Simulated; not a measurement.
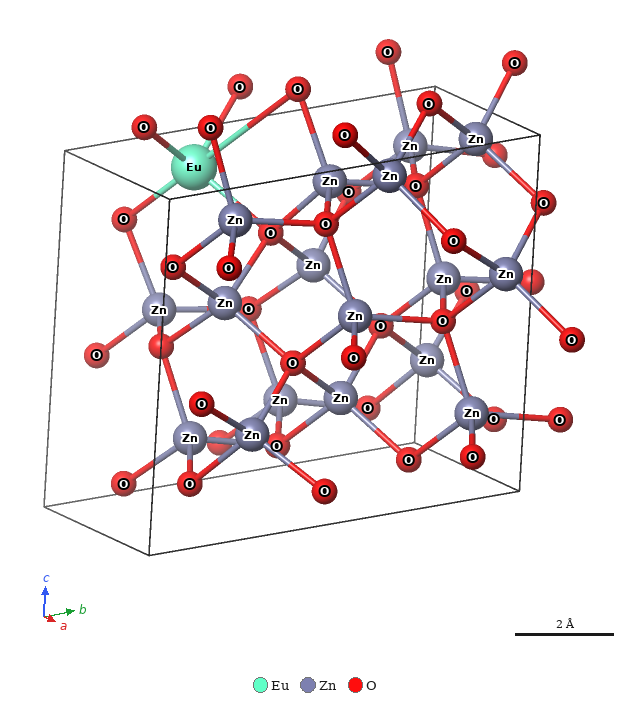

Fig. 1: The starting structure (ball-and-stick view of the cell of the calculation, seen slightly off an axis; bonded neighbours outside the cell are drawn too). An atom can appear more than once, as a periodic image.

**Geometry relaxation of EuZn17O18 (part 1 of 4)**

EuZn17O18 (defect cell, 36 atoms in the cell), computed with DFT PBE+U, scalar-relativistic, plane waves, PAW, Ueff = 6 eV on Eu f, spin-polarised.

The structure derives from a Materials Project entry. It belongs to a series of runs on one base structure; here: Eu_Zn, charge +0, started again with the moment and shell of the trivalent ion. Figures and captions count atoms from 1; the log counts them from 0 in places.

The program's output:
```
Eu: projections on atomic orbitals take those of the free atom [Kr 4d10] 4f7 5s2 5p6 5d0 6s2, of charge +0.00 (hamiltonian.pseudopotentials.projection_atoms); the dataset's partial waves leave at most 1.0e-3 of an orbital's norm unspanned inside its sphere
Zn: projections on atomic orbitals take those of the free atom [Ar] 3d10 4s2, of charge +0.00 (hamiltonian.pseudopotentials.projection_atoms); the dataset's partial waves leave at most 6.8e-7 of an orbital's norm unspanned inside its sphere
O: projections on atomic orbitals take those of the free atom [He] 2s2 2p4, of charge +0.00 (hamiltonian.pseudopotentials.projection_atoms); the dataset's partial waves leave at most 1.9e-8 of an orbital's norm unspanned inside its sphere
Engine: dft, x86_64-unknown-linux-gnu
Pseudopotentials: kind: paw
Pseudopotential: Eu, paw, valence charge 17, recommended cutoff 420 eV (normal), Eu.paw
Pseudopotential: Zn, paw, valence charge 12, recommended cutoff 420 eV (normal), Zn.paw
Pseudopotential: O, paw, valence charge 6, recommended cutoff 420 eV (normal), O.paw
Functional definition: PBE
  parameter kappa = 0.804
  parameter beta = 0.06672455060314922
  exchange = pbe_x(kappa = kappa, mu = beta*pi^2/3)
  correlation = pbe_c(beta = beta)
Crystal: 36 atoms, lattice volume = 443.685 Å³
Basis set: ecut = 420 eV, 8645 PW (Γ), exchange–correlation on 108×108×108 points (8 copies of the dense FFT grid, shifted against one another)
Bands: 204, of which v1, the nominal top of the filled ones, is band 165 counted from 1 (164 counted from 0)
Symmetry: 6 space group operations
Space group: R3m (ITA 160), of the structure as read, at distance tolerance 7.6e-5 Å
Magnetic group: BNS 160.65 (UNI 1295), of the structure as read, at distance tolerance 7.6e-5 Å
k-points: 2 of 8 (time reversal used)
Non-local potential: Eu, projectors of the file, l = 0: 3, l = 1: 2, l = 2: 2, l = 3: 3
Non-local potential: Zn, projectors of the file, l = 0: 2, l = 1: 2, l = 2: 3, l = 3: 1
Non-local potential: O, projectors of the file, l = 0: 2, l = 1: 2, l = 2: 1
PAW form: soft (Blöchl's): semilocal exchange-correlation on the pseudo side does not see the compensation charge
PAW one-centre angular grid: Eu, 590 points (default); XC on 64 Gauss nodes
PAW one-centre angular grid: Zn, 590 points (default); XC on 64 Gauss nodes
PAW one-centre angular grid: O, 110 points (default); XC on 64 Gauss nodes
Initial density: read from a saved state, or passed on in memory by an earlier SCF of this step, an earlier step, the calling program or the single point that the run made first
Stability of the state it starts from, as read at its close in the collinear treatment: not read negative (Ritz values of 1 − χ₀K, real part plus size of imaginary part, from 0.22 to 0.22, by its mixing steps under the symmetry group of the SCF that read it); its run was given moments
Starting moments: Σ|m| = 6 μB on 1 of 36 sites; this step starts from the density that it was given
Initial wavefunctions: pseudopotential atomic-orbital guess
Functional: x = pbe(κ = 0.804, μ = 0.2195149727645171), c = pbe(β = 0.06672455060314922)
iter 1 solved again at ethr=1.86e-3 eV; its pass at ethr=3.10e-3 eV (dr2=6.12e0 eV) is discarded
SCF iter   1: F=—  HF=-75412.306850 eV  |F-HF|=—  |Δ(HF+E_count)|=         —  Δρ=3.34e-2 (↑3.34e-2 ↓2.37e-3)  dr2=6.13e0  dr2_m=1.12e0  M=7.000 μB ∫|m|=7.333 μB  β_m=0.30  ethr=1.86e-3  ⟨swp⟩=2.2  Hψ=4060  notcnv=0
preconditioner: auto → Resta (q_TF=auto, 2.596 Å⁻¹)  ε∞=7.7  [insulator: Δε(μ)=0.903 eV  Ē_g=12.356 eV  σ=0.020 eV  W_gap=1.00  n_scr=130 (ndim 8)  ℏωp=31.9 eV  f_vac=0.037  D(μ)=0.00/eV (n_scr^D=0)  ε∞_Penn≈7.7]
spin=Collinear: Resta preconditioning applied to the charge; magnetization (m = ρ↑ − ρ↓) channel mixes plain (no charge-response kernel on spin).
SCF iter   2: F=—  HF=-75411.940580 eV  |F-HF|=—  |Δ(HF+E_count)|=   3.66e-1  Δρ=5.97e-3 (↑5.97e-3 ↓1.93e-3)  dr2=1.28e-1  dr2_m=3.51e-2  M=6.513 μB ∫|m|=6.803 μB  β_m=0.28  ethr=1.86e-3  ⟨swp⟩=3.0  Hψ=1974  notcnv=0  defer=25
SCF iter   3: F=—  HF=-75411.972691 eV  |F-HF|=—  |Δ(HF+E_count)|=   3.21e-2  Δρ=1.67e-2 (↑1.67e-2 ↓1.11e-3)  dr2=1.85e0  dr2_m=2.80e-1  M=7.000 μB ∫|m|=7.229 μB  β_m=0.05  ethr=3.90e-5  ⟨swp⟩=3.2  Hψ=1654  notcnv=0  defer=95
SCF iter   4: F=—  HF=-75411.972910 eV  |F-HF|=—  |Δ(HF+E_count)|=   2.19e-4  Δρ=2.52e-3 (↑2.52e-3 ↓1.29e-3)  dr2=1.63e-1  dr2_m=3.48e-3  M=6.993 μB ∫|m|=7.168 μB  β_m=0.29  ethr=3.90e-5  ⟨swp⟩=4.2  Hψ=1607  notcnv=0  defer=95
SCF iter   5: F=—  HF=-75411.916926 eV  |F-HF|=—  |Δ(HF+E_count)|=   5.60e-2  Δρ=3.84e-3 (↑3.84e-3 ↓1.33e-3)  dr2=5.09e-2  dr2_m=1.85e-2  M=7.000 μB ∫|m|=7.223 μB  β_m=0.38  ethr=3.90e-5  ⟨swp⟩=3.5  Hψ=1807  notcnv=0  defer=127
SCF iter   6: F=—  HF=-75411.937727 eV  |F-HF|=—  |Δ(HF+E_count)|=   2.08e-2  Δρ=2.77e-3 (↑2.77e-3 ↓8.37e-4)  dr2=9.37e-2  dr2_m=7.50e-3  M=7.000 μB ∫|m|=7.215 μB  β_m=0.42  ethr=1.55e-5  ⟨swp⟩=2.8  Hψ=1590  notcnv=0  defer=127
SCF iter   7: F=—  HF=-75411.940668 eV  |F-HF|=—  |Δ(HF+E_count)|=   2.94e-3  Δρ=4.43e-3 (↑4.43e-3 ↓4.70e-4)  dr2=1.48e-1  dr2_m=1.94e-2  M=7.000 μB ∫|m|=7.191 μB  β_m=0.41  ethr=1.55e-5  ⟨swp⟩=2.2  Hψ=1504  notcnv=0  defer=127
SCF iter   8: F=—  HF=-75411.928985 eV  |F-HF|=—  |Δ(HF+E_count)|=   1.17e-2  Δρ=2.74e-3 (↑2.74e-3 ↓3.66e-4)  dr2=4.97e-2  dr2_m=7.95e-3  M=7.000 μB ∫|m|=7.171 μB  β_m=0.70  ethr=1.55e-5  ⟨swp⟩=2.0  Hψ=892  notcnv=0  defer=127
SCF iter   9: F=—  HF=-75411.927340 eV  |F-HF|=—  |Δ(HF+E_count)|=   1.65e-3  Δρ=1.91e-3 (↑1.91e-3 ↓2.20e-4)  dr2=2.09e-2  dr2_m=3.85e-3  M=7.000 μB ∫|m|=7.167 μB  β_m=0.85  ethr=1.51e-5  ⟨swp⟩=2.0  Hψ=727  notcnv=0  defer=127
SCF iter  10: F=—  HF=-75411.927198 eV  |F-HF|=—  |Δ(HF+E_count)|=   1.42e-4  Δρ=8.42e-4 (↑8.42e-4 ↓1.08e-4)  dr2=3.90e-3  dr2_m=7.26e-4  M=7.000 μB ∫|m|=7.167 μB  β_m=0.91  ethr=6.36e-6  ⟨swp⟩=2.0  Hψ=1465  notcnv=0  defer=127
SCF iter  11: F=—  HF=-75411.927136 eV  |F-HF|=—  |Δ(HF+E_count)|=   6.22e-5  Δρ=7.94e-5 (↑7.94e-5 ↓3.68e-5)  dr2=3.46e-5  dr2_m=6.97e-6  M=7.000 μB ∫|m|=7.168 μB  β_m=0.89  ethr=1.19e-6  ⟨swp⟩=2.0  Hψ=1378  notcnv=0  defer=127
SCF iter  12: F=—  HF=-75411.927667 eV  |F-HF|=—  |Δ(HF+E_count)|=   5.31e-4  Δρ=2.88e-5 (↑2.88e-5 ↓1.98e-5)  dr2=7.11e-6  dr2_m=5.52e-7  M=7.000 μB ∫|m|=7.169 μB  β_m=0.74  ethr=1.05e-8  ⟨swp⟩=2.5  Hψ=1413  notcnv=0  defer=127
SCF iter  13: F=—  HF=-75411.927665 eV  |F-HF|=—  |Δ(HF+E_count)|=   1.39e-6  Δρ=9.88e-6 (↑9.88e-6 ↓6.10e-6)  dr2=1.15e-6  dr2_m=7.97e-8  M=7.000 μB ∫|m|=7.169 μB  β_m=0.82  ethr=2.16e-9  ⟨swp⟩=2.0  Hψ=1341  notcnv=0  defer=127
SCF iter  14: F=—  HF=-75411.927666 eV  |F-HF|=—  |Δ(HF+E_count)|=   2.53e-7  Δρ=3.45e-6 (↑3.45e-6 ↓2.50e-6)  dr2=1.16e-7  dr2_m=1.33e-8  M=7.000 μB ∫|m|=7.169 μB  β_m=0.91  ethr=3.49e-10  ⟨swp⟩=2.0  Hψ=1347  notcnv=0  defer=127
SCF iter  15: F=-75411.927666 eV  HF=-75411.927666 eV  |F-HF|=4.60e-8  |Δ(HF+E_count)|=   4.46e-8  Δρ=2.24e-6 (↑2.24e-6 ↓1.93e-6)  dr2=6.33e-8  dr2_m=1.87e-9  M=7.000 μB ∫|m|=7.169 μB  ethr=3.04e-11  ⟨swp⟩=18.0  Hψ=7921  notcnv=0
SCF 1 converged in 15 iterations: F = -75411.927666 eV  dr2 = 6.33e-8
  greatest PAW one-centre occupation: 1.001 electrons in one spin orbital (limit 2), on the Eu atom at site 0 (counted from 0), in its partial waves of l = 0
relax step   1: F+E_penalty+E_count = -75411.92766571 eV  Δ(F+E_penalty+E_count) = +0.000e0 eV  max|allowed force component| = 1.171e0 eV/Å  Δτ_max = 0.0000 Å  (15 SCF iters, accepted)
Initial density: handed on by an earlier stage of this run
Initial wavefunctions: those handed on with the density
iter 1 solved again at ethr=2.36e-5 eV; its pass at ethr=3.10e-3 eV (dr2=7.76e-2 eV) is discarded
SCF iter   1: F=—  HF=-75412.125325 eV  |F-HF|=—  |Δ(HF+E_count)|=         —  Δρ=5.09e-3 (↑5.09e-3 ↓2.38e-3)  dr2=7.75e-2  dr2_m=2.66e-2  M=7.000 μB ∫|m|=7.183 μB  β_m=0.30  ethr=2.36e-5  ⟨swp⟩=2.0  Hψ=2242  notcnv=0  defer=127
preconditioner: auto → Resta (q_TF=auto, 2.596 Å⁻¹)  ε∞=7.3  [insulator: Δε(μ)=0.421 eV  Ē_g=12.698 eV  σ=0.020 eV  W_gap=1.00  n_scr=130 (ndim 8)  ℏωp=31.9 eV  f_vac=0.037  D(μ)=0.00/eV (n_scr^D=0)  ε∞_Penn≈7.3]
spin=Collinear: Resta preconditioning applied to the charge; magnetization (m = ρ↑ − ρ↓) channel mixes plain (no charge-response kernel on spin).
SCF iter   2: F=—  HF=-75412.125198 eV  |F-HF|=—  |Δ(HF+E_count)|=   1.27e-4  Δρ=2.15e-3 (↑2.15e-3 ↓1.70e-3)  dr2=1.50e-2  dr2_m=4.52e-3  M=7.000 μB ∫|m|=7.175 μB  β_m=0.37  ethr=2.36e-5  ⟨swp⟩=2.2  Hψ=1379  notcnv=0  defer=127
SCF iter   3: F=—  HF=-75412.130616 eV  |F-HF|=—  |Δ(HF+E_count)|=   5.42e-3  Δρ=2.32e-3 (↑2.32e-3 ↓9.22e-4)  dr2=1.92e-2  dr2_m=5.54e-3  M=7.000 μB ∫|m|=7.181 μB  β_m=0.39  ethr=4.57e-6  ⟨swp⟩=2.0  Hψ=902  notcnv=0  defer=127
SCF iter   4: F=—  HF=-75412.135268 eV  |F-HF|=—  |Δ(HF+E_count)|=   4.65e-3  Δρ=6.46e-4 (↑6.46e-4 ↓1.76e-4)  dr2=3.88e-3  dr2_m=3.55e-4  M=7.000 μB ∫|m|=7.180 μB  β_m=0.65  ethr=4.57e-6  ⟨swp⟩=2.0  Hψ=1378  notcnv=0  defer=127
SCF iter   5: F=—  HF=-75412.135569 eV  |F-HF|=—  |Δ(HF+E_count)|=   3.02e-4  Δρ=2.79e-4 (↑2.79e-4 ↓1.50e-4)  dr2=1.15e-3  dr2_m=4.39e-5  M=7.000 μB ∫|m|=7.180 μB  β_m=0.62  ethr=1.18e-6  ⟨swp⟩=2.0  Hψ=1494  notcnv=0  defer=127
SCF iter   6: F=—  HF=-75412.135387 eV  |F-HF|=—  |Δ(HF+E_count)|=   1.82e-4  Δρ=7.23e-5 (↑7.09e-5 ↓7.23e-5)  dr2=1.59e-4  dr2_m=1.05e-6  M=7.000 μB ∫|m|=7.179 μB  β_m=0.80  ethr=3.49e-7  ⟨swp⟩=2.0  Hψ=1344  notcnv=0  defer=127
SCF iter   7: F=-75412.135346 eV  HF=-75412.135376 eV  |F-HF|=3.03e-5  |Δ(HF+E_count)|=   1.11e-5  Δρ=6.39e-5 (↑6.39e-5 ↓4.47e-5)  dr2=3.56e-5  dr2_m=1.78e-6  M=7.000 μB ∫|m|=7.179 μB  ethr=2.60e-8  ⟨swp⟩=18.5  Hψ=8835  notcnv=0
SCF 2 converged in 7 iterations: F = -75412.135346 eV  dr2 = 3.56e-5
relax step   2: F+E_penalty+E_count = -75412.13534581 eV  Δ(F+E_penalty+E_count) = -2.077e-1 eV  max|allowed force component| = 3.105e-1 eV/Å  Δτ_max = 0.0747 Å  (7 SCF iters, dr2 threshold 8.57e-5 eV, accepted)
SCF iter   1: F=—  HF=-75412.159693 eV  |F-HF|=—  |Δ(HF+E_count)|=         —  Δρ=1.20e-3 (↑1.20e-3 ↓8.94e-4)  dr2=6.21e-3  dr2_m=1.03e-3  M=7.000 μB ∫|m|=7.179 μB  β_m=0.30  ethr=3.11e-5  ⟨swp⟩=3.0  Hψ=1684  notcnv=0  defer=127
preconditioner: auto → Resta (q_TF=auto, 2.596 Å⁻¹)  ε∞=7.3  [insulator: Δε(μ)=0.641 eV  Ē_g=12.686 eV  σ=0.020 eV  W_gap=1.00  n_scr=130 (ndim 8)  ℏωp=31.9 eV  f_vac=0.038  D(μ)=0.00/eV (n_scr^D=0)  ε∞_Penn≈7.3]
spin=Collinear: Resta preconditioning applied to the charge; magnetization (m = ρ↑ − ρ↓) channel mixes plain (no charge-response kernel on spin).
SCF iter   2: F=—  HF=-75412.159104 eV  |F-HF|=—  |Δ(HF+E_count)|=   5.89e-4  Δρ=7.27e-4 (↑7.27e-4 ↓6.16e-4)  dr2=2.76e-3  dr2_m=3.33e-4  M=7.000 μB ∫|m|=7.179 μB  β_m=0.50  ethr=1.89e-6  ⟨swp⟩=2.0  Hψ=1000  notcnv=0  defer=127
SCF iter   3: F=—  HF=-75412.159563 eV  |F-HF|=—  |Δ(HF+E_count)|=   4.59e-4  Δρ=4.63e-4 (↑4.63e-4 ↓1.74e-4)  dr2=7.86e-4  dr2_m=2.06e-4  M=7.000 μB ∫|m|=7.180 μB  β_m=0.49  ethr=8.40e-7  ⟨swp⟩=2.0  Hψ=1340  notcnv=0  defer=127
SCF iter   4: F=—  HF=-75412.159600 eV  |F-HF|=—  |Δ(HF+E_count)|=   3.68e-5  Δρ=1.02e-4 (↑1.02e-4 ↓5.65e-5)  dr2=7.45e-5  dr2_m=6.63e-6  M=7.000 μB ∫|m|=7.180 μB  β_m=0.68  ethr=2.39e-7  ⟨swp⟩=2.5  Hψ=1342  notcnv=0  defer=127
SCF iter   5: F=—  HF=-75412.159623 eV  |F-HF|=—  |Δ(HF+E_count)|=   2.27e-5  Δρ=6.29e-5 (↑6.29e-5 ↓3.47e-5)  dr2=3.56e-5  dr2_m=2.23e-6  M=7.000 μB ∫|m|=7.180 μB  β_m=0.68  ethr=2.27e-8  ⟨swp⟩=2.0  Hψ=1347  notcnv=0  defer=127
SCF iter   6: F=-75412.159618 eV  HF=-75412.159619 eV  |F-HF|=8.19e-7  |Δ(HF+E_count)|=   3.65e-6  Δρ=1.16e-5 (↑1.16e-5 ↓1.09e-5)  dr2=2.26e-6  dr2_m=3.20e-8  M=7.000 μB ∫|m|=7.180 μB  ethr=1.83e-9  ⟨swp⟩=17.5  Hψ=8265  notcnv=0
SCF 3 converged in 6 iterations: F = -75412.159618 eV  dr2 = 2.26e-6
relax step   3: F+E_penalty+E_count = -75412.15961850 eV  Δ(F+E_penalty+E_count) = -2.427e-2 eV  max|allowed force component| = 7.354e-2 eV/Å  Δτ_max = 0.0280 Å  (6 SCF iters, dr2 threshold 6.03e-6 eV, accepted)
SCF iter   1: F=—  HF=-75412.162007 eV  |F-HF|=—  |Δ(HF+E_count)|=         —  Δρ=4.59e-4 (↑4.59e-4 ↓4.50e-4)  dr2=1.59e-3  dr2_m=8.51e-5  M=7.000 μB ∫|m|=7.179 μB  β_m=0.30  ethr=2.28e-6  ⟨swp⟩=2.5  Hψ=1669  notcnv=0  defer=127
preconditioner: auto → Resta (q_TF=auto, 2.596 Å⁻¹)  ε∞=7.3  [insulator: Δε(μ)=0.714 eV  Ē_g=12.682 eV  σ=0.020 eV  W_gap=1.00  n_scr=130 (ndim 8)  ℏωp=31.9 eV  f_vac=0.038  D(μ)=0.00/eV (n_scr^D=0)  ε∞_Penn≈7.3]
spin=Collinear: Resta preconditioning applied to the charge; magnetization (m = ρ↑ − ρ↓) channel mixes plain (no charge-response kernel on spin).
SCF iter   2: F=—  HF=-75412.161653 eV  |F-HF|=—  |Δ(HF+E_count)|=   3.55e-4  Δρ=3.15e-4 (↑3.15e-4 ↓3.10e-4)  dr2=7.43e-4  dr2_m=4.44e-5  M=7.000 μB ∫|m|=7.179 μB  β_m=0.61  ethr=4.83e-7  ⟨swp⟩=1.0  Hψ=940  notcnv=0  defer=127
SCF iter   3: F=—  HF=-75412.161371 eV  |F-HF|=—  |Δ(HF+E_count)|=   2.82e-4  Δρ=4.54e-5 (↑4.54e-5 ↓3.95e-5)  dr2=1.98e-5  dr2_m=1.08e-6  M=7.000 μB ∫|m|=7.179 μB  β_m=0.60  ethr=2.26e-7  ⟨swp⟩=2.2  Hψ=1286  notcnv=0  defer=127
SCF iter   4: F=—  HF=-75412.161908 eV  |F-HF|=—  |Δ(HF+E_count)|=   5.38e-4  Δρ=1.55e-5 (↑1.55e-5 ↓1.53e-5)  dr2=5.53e-6  dr2_m=1.23e-7  M=7.000 μB ∫|m|=7.179 μB  β_m=0.74  ethr=6.00e-9  ⟨swp⟩=2.0  Hψ=1347  notcnv=0  defer=127
SCF iter   5: F=—  HF=-75412.161910 eV  |F-HF|=—  |Δ(HF+E_count)|=   1.78e-6  Δρ=1.85e-5 (↑1.85e-5 ↓9.07e-6)  dr2=2.92e-6  dr2_m=2.58e-7  M=7.000 μB ∫|m|=7.179 μB  β_m=0.62  ethr=1.68e-9  ⟨swp⟩=2.0  Hψ=1300  notcnv=0  defer=127
SCF iter   6: F=—  HF=-75412.161910 eV  |F-HF|=—  |Δ(HF+E_count)|=   3.22e-7  Δρ=3.43e-6 (↑3.43e-6 ↓3.26e-6)  dr2=3.54e-7  dr2_m=1.85e-9  M=7.000 μB ∫|m|=7.179 μB  β_m=0.69  ethr=8.89e-10  ⟨swp⟩=2.0  Hψ=1347  notcnv=0  defer=127
SCF iter   7: F=-75412.161910 eV  HF=-75412.161910 eV  |F-HF|=5.02e-8  |Δ(HF+E_count)|=   4.41e-8  Δρ=2.80e-6 (↑2.80e-6 ↓2.01e-6)  dr2=9.29e-8  dr2_m=3.91e-9  M=7.000 μB ∫|m|=7.179 μB  ethr=3.04e-11  ⟨swp⟩=14.8  Hψ=6802  notcnv=0
SCF 4 converged in 7 iterations: F = -75412.161910 eV  dr2 = 9.29e-8
relax step   4: F+E_penalty+E_count = -75412.16190967 eV  Δ(F+E_penalty+E_count) = -2.291e-3 eV  max|allowed force component| = 1.125e-2 eV/Å  Δτ_max = 0.0050 Å  (7 SCF iters, accepted)
```

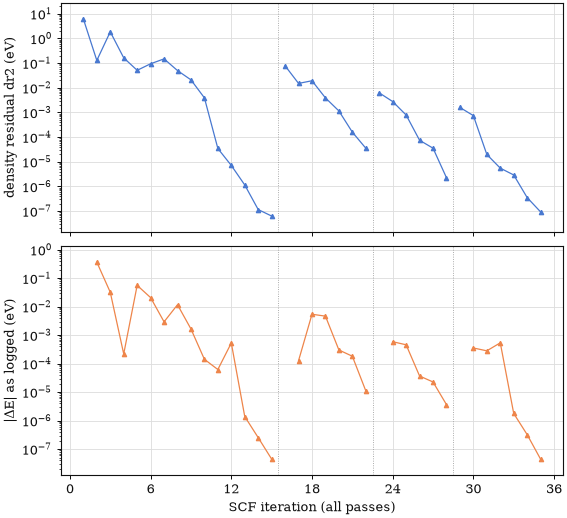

Fig. 2: Convergence of the self-consistent field: density residual dr2 and size of the energy change against the SCF iteration. The dotted lines part the SCF passes of the relaxation: geometry steps, rejected trials and re-solves on a re-selected basis. The passes take 15, 7, 6 and 7 iterations.

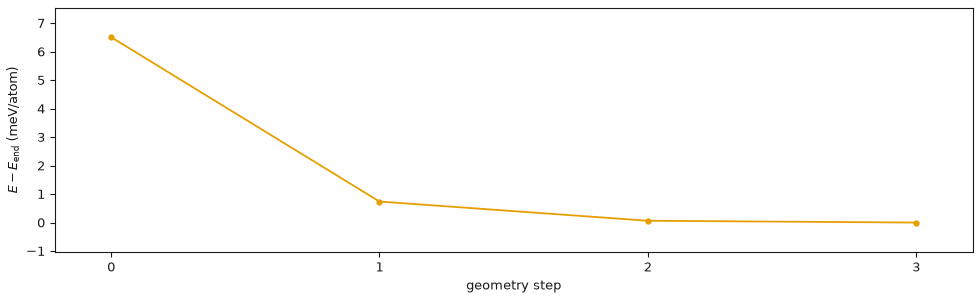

Fig. 3: Progress of the relaxation, step by step (the first geometry is step 0 here and step 1 in the log).

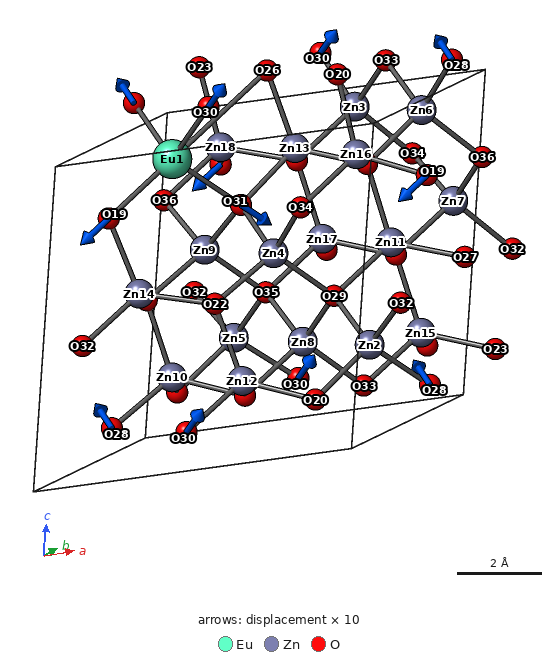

Fig. 4: The starting structure with the displacements as blue arrows, magnified 10 times (ball-and-stick view of the cell of the calculation, with bonded neighbours outside it, seen slightly off an axis). Over 3 geometry steps the energy falls by 6.5 meV per atom. Largest force component: 1.2 eV/Å at the start, 0.011 eV/Å at the end. The largest moves, 0.10 Å, are those of O19, O28, O30 and O31. Eu and Zn stay in place. The lattice vectors keep their values. Among the contacts that change: Eu1–O28 2.197 → 2.297 Å, Eu1–O19 2.230 → 2.330 Å, Zn10–O28 1.992 → 1.964 Å, Zn2–O28 1.982 → 1.958 Å. Among the angles that change: O19–Zn14–O32 103.1° → 100.2°, Eu1–O19–Zn14 103.5° → 100.7°, Eu1–O31–Zn4 105.2° → 102.4°. (Atoms are counted from 1 in the order of the input.)

```
SCF converged after 7 iterations
Magnetization: 7.0000 μB (168.0000 up, 161.0000 down)
Absolute magnetization: 7.1833 μB (∫|ρ↑−ρ↓|, with the PAW one-centre terms)
Spin contamination: 0.0101 ħ² per cell (⟨S²⟩ above its minimum at these occupations)
```

Timing: the PBE+U relaxation behind this (36 atoms in its input) needed 99 s on 8 threads of Intel Xeon at 2.5 GHz (Skylake/Cascade Lake), with a peak memory of 2.1 GiB. The command was `dft run input.yaml --threads 8 --pin off --max-ram 16384MiB --backend cpu --events-out ev --progress --plain --runs-dir out`. The host was shared, and the program was a development build.
